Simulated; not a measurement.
**Run report: CH$_{5}$AlF$_{2}$S, geometry relaxation (part 1 of 2)**

System: CH$_{5}$AlF$_{2}$S.
Method: RKS PBE0-D4/def2-TZVP.

The geometry is a transition state displaced along its imaginary mode. The reaction was set up to form Al1–C6 and S2–H5 and to break Al1–S2 and H5–C6 (atoms counted from 1 in the order of the input); sticks are drawn by distance alone. Figures and captions count atoms from 1; the log counts them from 0 in places.

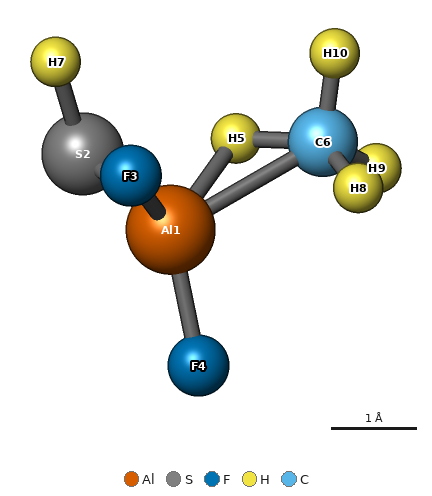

The input geometry (ball-and-stick view, seen at a tilt; atoms are numbered from 1 in the order of the input). Sticks mark near contacts.

### The input
```yaml
crystal:
  periodic: [false, false, false]
  atoms:
    - {symbol: Al, position_ang: [0.123779, -0.910403, -0.597594]}
    - {symbol: S, position_ang: [2.147509, 0.055538, -0.292278]}
    - {symbol: F, position_ang: [-0.559678, -0.606621, -2.071644]}
    - {symbol: F, position_ang: [-0.039563, -2.389285, 0.115509]}
    - {symbol: H, position_ang: [0.426326, 0.468360, 0.474934]}
    - {symbol: C, position_ang: [-0.732102, 0.522198, 0.770616]}
    - {symbol: H, position_ang: [1.883809, 0.938778, -1.274972]}
    - {symbol: H, position_ang: [-1.664123, -0.070913, 0.583465]}
    - {symbol: H, position_ang: [-0.601537, 0.465880, 1.847484]}
    - {symbol: H, position_ang: [-0.984320, 1.526369, 0.444481]}
basis:
  gaussian: {orbitals: def2-TZVP}
hamiltonian: {xc: pbe0, dispersion: d4}
relax: {f_tol: 0.005, max_steps: 200}
```

Run as:
```bash
dft run in.yaml --threads 4 --pin off --events-out ev --progress --plain --max-ram 9574MiB
```

### Output
```
Functional definition: PBE0
  name "PBE0"
  cite "Adamo & Barone, J. Chem. Phys. 110, 6158 (1999) doi:10.1063/1.478522"
  cite "Perdew, Burke & Ernzerhof, Phys. Rev. Lett. 77, 3865 (1996) doi:10.1103/PhysRevLett.77.3865"
  parent pbe
  parameter a = 0.25
  parameter kappa = 0.804
  parameter beta = 0.06672455060314922
  exchange = (1 - a)*pbe_x(kappa = kappa, mu = beta*pi^2/3) + a*exact_x
  correlation = pbe_c(beta = beta)
1262 factors; their error is unknown
mean field evaluation 1: about -23971.6282 eV, gradient 6.6e1 eV
mean field evaluation 2: about -23965.6783 eV, gradient 9.3e1 eV
mean field evaluation 4: about -23979.2226 eV, gradient 2.3e0 eV
mean field evaluation 8: about -23979.2358 eV, gradient 3.8e-2 eV
mean field evaluation 16: about -23979.2866 eV, gradient 1.4e-4 eV
mean field -23979.28661747 eV, -881.2225294478 hartree, gradient 1.0e-5 eV, S^2 0.000000; 0 other end points of the search recorded, 0 dependent functions left out
the calculation of the forces begins
reference -23979.28664890 eV, -881.2225306029 hartree; 29, 29 occupied and 168, 168 virtual orbitals, 1262 factors
relax step   1: F+E_penalty+E_count = -23979.46359250 eV  Δ(F+E_penalty+E_count) = +0.000e0 eV  max|allowed force component| = 1.169e0 eV/Å  Δτ_max = 0.0000 Å  (28 SCF iters, accepted)
these checks for a lower state are left out or cut short: starts, cluster_reference, orbital_swaps, neighbouring_geometries, increment
1262 factors; their error is unknown
mean field -23979.70119165 eV, -881.2377647680 hartree, gradient 1.1e-5 eV, S^2 0.000000; 0 other end points of the search recorded, 0 dependent functions left out
[... from here on the field's lines of each further geometry are left out, up to the last ...]
relax step   2: F+E_penalty+E_count = -23979.87477274 eV  Δ(F+E_penalty+E_count) = -4.112e-1 eV  max|allowed force component| = 1.655e0 eV/Å  Δτ_max = 0.1956 Å  (36 SCF iters, accepted)
relax step   3: F+E_penalty+E_count = -23980.21910757 eV  Δ(F+E_penalty+E_count) = -3.443e-1 eV  max|allowed force component| = 6.862e-1 eV/Å  Δτ_max = 0.1925 Å  (29 SCF iters, accepted)
relax step   4: F+E_penalty+E_count = -23980.36268114 eV  Δ(F+E_penalty+E_count) = -1.436e-1 eV  max|allowed force component| = 4.574e-1 eV/Å  Δτ_max = 0.1910 Å  (30 SCF iters, accepted)
relax step   5: F+E_penalty+E_count = -23980.38060529 eV  Δ(F+E_penalty+E_count) = -1.792e-2 eV  max|allowed force component| = 3.065e-1 eV/Å  Δτ_max = 0.1927 Å  (30 SCF iters, accepted)
relax step   6: F+E_penalty+E_count = -23980.38715265 eV  Δ(F+E_penalty+E_count) = -6.547e-3 eV  max|allowed force component| = 1.714e-1 eV/Å  Δτ_max = 0.0747 Å  (29 SCF iters, accepted)
relax step   7: F+E_penalty+E_count = -23980.39127446 eV  Δ(F+E_penalty+E_count) = -4.122e-3 eV  max|allowed force component| = 1.002e-1 eV/Å  Δτ_max = 0.1400 Å  (29 SCF iters, accepted)
relax step   8: F+E_penalty+E_count = -23980.39549019 eV  Δ(F+E_penalty+E_count) = -4.216e-3 eV  max|allowed force component| = 1.082e-1 eV/Å  Δτ_max = 0.1014 Å  (29 SCF iters, accepted)
relax step   9: F+E_penalty+E_count = -23980.39703215 eV  Δ(F+E_penalty+E_count) = -1.542e-3 eV  max|allowed force component| = 2.831e-2 eV/Å  Δτ_max = 0.0485 Å  (29 SCF iters, accepted)
relax step  10: F+E_penalty+E_count = -23980.39752015 eV  Δ(F+E_penalty+E_count) = -4.880e-4 eV  max|allowed force component| = 1.279e-2 eV/Å  Δτ_max = 0.0135 Å  (29 SCF iters, accepted)
relax step  11: F+E_penalty+E_count = -23980.39779633 eV  Δ(F+E_penalty+E_count) = -2.762e-4 eV  max|allowed force component| = 2.050e-2 eV/Å  Δτ_max = 0.0238 Å  (30 SCF iters, accepted)
relax step  12: F+E_penalty+E_count = -23980.39799908 eV  Δ(F+E_penalty+E_count) = -2.027e-4 eV  max|allowed force component| = 9.726e-2 eV/Å  Δτ_max = 0.0688 Å  (29 SCF iters, accepted)
relax step  13: F+E_penalty+E_count = -23980.39852433 eV  Δ(F+E_penalty+E_count) = -5.252e-4 eV  max|allowed force component| = 6.771e-2 eV/Å  Δτ_max = 0.0097 Å  (31 SCF iters, accepted)
relax step  14: F+E_penalty+E_count = -23980.39895096 eV  Δ(F+E_penalty+E_count) = -4.266e-4 eV  max|allowed force component| = 2.696e-2 eV/Å  Δτ_max = 0.0399 Å  (30 SCF iters, accepted)
relax step  15: F+E_penalty+E_count = -23980.39968562 eV  Δ(F+E_penalty+E_count) = -7.347e-4 eV  max|allowed force component| = 2.616e-2 eV/Å  Δτ_max = 0.0564 Å  (29 SCF iters, accepted)
relax step  16: F+E_penalty+E_count = -23980.38366529 eV  Δ(F+E_penalty+E_count) = +1.602e-2 eV  max|allowed force component| = 6.510e-1 eV/Å  Δτ_max = 0.1957 Å  (29 SCF iters, rejected (line search))
relax step  17: F+E_penalty+E_count = -23980.39979089 eV  Δ(F+E_penalty+E_count) = -1.053e-4 eV  max|allowed force component| = 3.120e-2 eV/Å  Δτ_max = 0.0227 Å  (30 SCF iters, accepted)
relax step  18: F+E_penalty+E_count = -23980.40047960 eV  Δ(F+E_penalty+E_count) = -6.887e-4 eV  max|allowed force component| = 2.008e-2 eV/Å  Δτ_max = 0.0298 Å  (30 SCF iters, accepted)
relax step  19: F+E_penalty+E_count = -23980.40073802 eV  Δ(F+E_penalty+E_count) = -2.584e-4 eV  max|allowed force component| = 6.457e-2 eV/Å  Δτ_max = 0.0473 Å  (29 SCF iters, accepted)
relax step  20: F+E_penalty+E_count = -23980.40093724 eV  Δ(F+E_penalty+E_count) = -1.992e-4 eV  max|allowed force component| = 4.345e-2 eV/Å  Δτ_max = 0.0079 Å  (31 SCF iters, accepted)
relax step  21: F+E_penalty+E_count = -23980.40120984 eV  Δ(F+E_penalty+E_count) = -2.726e-4 eV  max|allowed force component| = 1.534e-2 eV/Å  Δτ_max = 0.0317 Å  (30 SCF iters, accepted)
relax step  22: F+E_penalty+E_count = -23980.40131417 eV  Δ(F+E_penalty+E_count) = -1.043e-4 eV  max|allowed force component| = 1.718e-2 eV/Å  Δτ_max = 0.0277 Å  (30 SCF iters, accepted)
relax step  23: F+E_penalty+E_count = -23980.40135864 eV  Δ(F+E_penalty+E_count) = -4.448e-5 eV  max|allowed force component| = 1.826e-2 eV/Å  Δτ_max = 0.0209 Å  (30 SCF iters, accepted)
relax step  24: F+E_penalty+E_count = -23980.40131084 eV  Δ(F+E_penalty+E_count) = +4.781e-5 eV  max|allowed force component| = 3.657e-2 eV/Å  Δτ_max = 0.0302 Å  (30 SCF iters, rejected (line search))
the calculation of the forces begins
reference -23980.23774440 eV, -881.2574827176 hartree; 29, 29 occupied and 168, 168 virtual orbitals, 1262 factors
relax step  25: F+E_penalty+E_count = -23980.40140300 eV  Δ(F+E_penalty+E_count) = -4.436e-5 eV  max|allowed force component| = 4.800e-3 eV/Å  Δτ_max = 0.0094 Å  (31 SCF iters, accepted)
1262 factors; their error is unknown
mean field evaluation 192: about -23979.9218 eV, gradient 1.2e1 eV
```

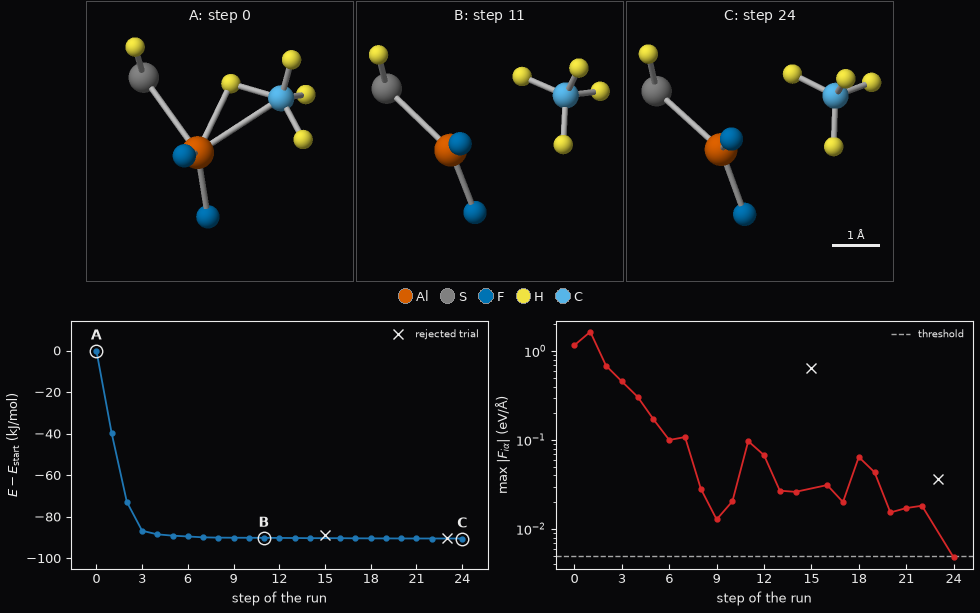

Frames of the relaxation (ball-and-stick view, seen at a tilt) above the curves, on which the letters mark them (the first geometry is step 0 here and step 1 in the log).

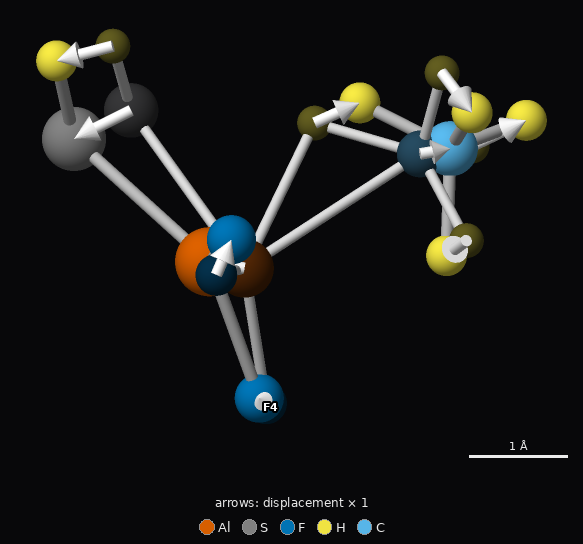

Start (faint) and end (solid) with the displacements as white arrows, at true length (ball-and-stick view, seen at a tilt). The two geometries are laid on each other by the best rigid fit. S2 moves most after the best rigid fit: 0.65 Å. Largest moves by element: S 0.65 Å, H 0.64 Å, F 0.39 Å, Al 0.36 Å, C 0.32 Å. Among the contacts that change: Al1–C6 2.158 → 2.737 Å, Al1–H5 1.773 → 2.331 Å, Al1–S2 2.263 → 2.166 Å, H5–C6 1.197 → 1.100 Å. Bonds break: Al1–H5 (1.77 → 2.33 Å). Among the angles that change: H5–C6–H8 137.7° → 113.5°, H5–C6–H9 97.3° → 105.9°, H5–C6–H10 101.1° → 109.4°. After 24 geometry steps the energy has fallen by 90.5 kJ/mol. Largest force component: 1.2 eV/Å at the start, 0.0048 eV/Å at the end. The line search rejected the trial steps at points 15, 23 (counted from 0) and went back. (Atoms are counted from 1 in the order of the input.)

```
mean field -23980.23771219 eV, -881.2574815342 hartree, gradient 2.9e-5 eV, S^2 0.000000; 1 other end points of the search recorded, 0 dependent functions left out
the calculation of the forces begins
reference -23980.23774440 eV, -881.2574827176 hartree; 29, 29 occupied and 168, 168 virtual orbitals, 1262 factors
Total energy: -23980.40143520 eV, -881.2634982438 hartree
Atom 0 at     0.417696    -0.915234    -0.822961 Å, force     0.002510     0.002290    -0.001569 eV/Å
Atom 1 at     2.497976    -0.330365    -0.678180 Å, force    -0.000293     0.000055    -0.000656 eV/Å
Atom 2 at    -0.558075    -0.215941    -1.943865 Å, force     0.000186    -0.001314     0.000763 eV/Å
Atom 3 at    -0.054089    -2.306634    -0.089806 Å, force    -0.001225    -0.001284    -0.000157 eV/Å
Atom 4 at     0.138334     0.757905     0.776355 Å, force    -0.003414    -0.001435    -0.000506 eV/Å
Atom 5 at    -0.928078     0.614862     1.003579 Å, force     0.000862     0.003707    -0.004800 eV/Å
Atom 6 at     2.318116     0.672173    -1.557120 Å, force    -0.000499    -0.000655     0.000806 eV/Å
Atom 7 at    -1.267068    -0.417106     0.872372 Å, force     0.001589     0.002029     0.002344 eV/Å
Atom 8 at    -1.043228     0.860247     2.058665 Å, force    -0.001863    -0.001372     0.000859 eV/Å
Atom 9 at    -1.521483     1.279994     0.380962 Å, force     0.002147    -0.002021     0.002915 eV/Å
Dipole moment:    -0.059404     0.407098     0.209036 e Å
```

### Trajectory as extended XYZ (Å, eV, eV/Å), 21 of the 25 frames kept, from step=1 to step=25
```
10
Properties=species:S:1:pos:R:3:forces:R:3 step=1 energy=-23979.46359
Al    0.1238   -0.9104   -0.5976    0.7076  -0.4837  -0.6197
S     2.1475    0.0555   -0.2923    0.5840  -0.3694  -0.5113
F    -0.5597   -0.6066   -2.0716   -0.0828   0.0293   0.2935
F    -0.0396   -2.3893    0.1155   -0.1302   0.2430   0.0177
H     0.4263    0.4684    0.4749   -1.1690  -0.0024   0.2364
C    -0.7321    0.5222    0.7706   -0.7452   0.3505   0.5445
H     1.8838    0.9388   -1.2750    0.0367  -0.0341   0.0329
H    -1.6641   -0.0709    0.5835    0.9299  -0.1298  -0.3223
H    -0.6015    0.4659    1.8475   -0.1075   0.1846   0.2158
H    -0.9843    1.5264    0.4445   -0.0237   0.2120   0.1125
10
Properties=species:S:1:pos:R:3:forces:R:3 step=2 energy=-23979.87477
Al    0.2217   -0.8852   -0.6102    0.3220  -0.4573  -0.6619
S     2.2926   -0.0147   -0.4031   -0.1409  -0.4116  -0.3905
F    -0.6665   -0.5225   -1.9739    0.3484  -0.0846   0.4371
F    -0.0974   -2.3036    0.1868    0.1372   0.3014  -0.1605
H     0.3880    0.5159    0.5173   -1.6549  -0.0045   0.4005
C    -0.7670    0.5204    0.7909    0.0213   0.4519   0.4631
H     2.0118    0.9082   -1.3440    0.0372  -0.0383   0.0198
H    -1.5779   -0.1944    0.4778    1.0363   0.3066  -0.0387
H    -0.7154    0.4611    1.8812   -0.0940   0.0107  -0.0987
H    -1.0897    1.5147    0.4774   -0.0125  -0.0743   0.0298
10
Properties=species:S:1:pos:R:3:forces:R:3 step=3 energy=-23980.21911
Al    0.2945   -0.8890   -0.6347    0.0650  -0.4678  -0.6862
S     2.3787   -0.1266   -0.5340   -0.3707  -0.1190  -0.2568
F    -0.6600   -0.5062   -1.9554    0.4433  -0.0763   0.5766
F    -0.0754   -2.2876    0.1823    0.1691   0.4032  -0.1740
H     0.2738    0.5604    0.5850   -0.2754   0.1176   0.1920
C    -0.8108    0.5650    0.8463   -0.3908  -0.0058   0.1276
H     2.0643    0.8818   -1.3795    0.0782  -0.1539   0.0860
H    -1.4841   -0.2248    0.4337    0.4685   0.4806   0.2462
H    -0.8099    0.4860    1.9343   -0.1051  -0.0709  -0.0923
H    -1.1711    1.5410    0.5221   -0.0823  -0.1077  -0.0191
10
Properties=species:S:1:pos:R:3:forces:R:3 step=5 energy=-23980.38060
Al    0.4338   -0.9035   -0.7162   -0.0516  -0.1852  -0.2486
S     2.4999   -0.2425   -0.6886   -0.0811   0.3065  -0.2122
F    -0.5482   -0.4520   -1.9592    0.0307   0.0965   0.1024
F     0.0338   -2.2674    0.1080    0.0190   0.0633   0.1019
H     0.1452    0.6668    0.7542   -0.1728  -0.0129   0.0279
C    -0.9419    0.6243    0.9706    0.1994   0.0636   0.0081
H     2.2570    0.6924   -1.6468    0.0611  -0.2750   0.2669
H    -1.4877   -0.1929    0.4951    0.0199  -0.0559  -0.0318
H    -1.0252    0.5073    2.0502   -0.0198   0.0072  -0.0339
H    -1.3667    1.5674    0.6328   -0.0049  -0.0081   0.0193
10
Properties=species:S:1:pos:R:3:forces:R:3 step=6 energy=-23980.38715
Al    0.4637   -0.9145   -0.7507   -0.1256  -0.0185   0.0810
S     2.5255   -0.2485   -0.7071   -0.0679   0.1339  -0.1714
F    -0.5642   -0.3913   -1.9203    0.0535   0.0305  -0.1018
F     0.0065   -2.2110    0.1487    0.1149  -0.0599  -0.0185
H     0.1373    0.6937    0.7874   -0.1215  -0.0365   0.0021
C    -0.9491    0.6149    0.9762    0.0839   0.0228  -0.0315
H     2.2912    0.6487   -1.6943    0.0404  -0.1532   0.1662
H    -1.4447   -0.2252    0.4791    0.0477   0.0841   0.0762
H    -1.0636    0.4920    2.0522   -0.0168   0.0014  -0.0251
H    -1.4027    1.5410    0.6287   -0.0086  -0.0047   0.0229
```

Run time: a run of the PBE0-D4/def2-TZVP calculation behind this (10 atoms in its input) took 75 s of wall time on 4 threads of Arm Neoverse V1. The host was shared, and the program was a development build.
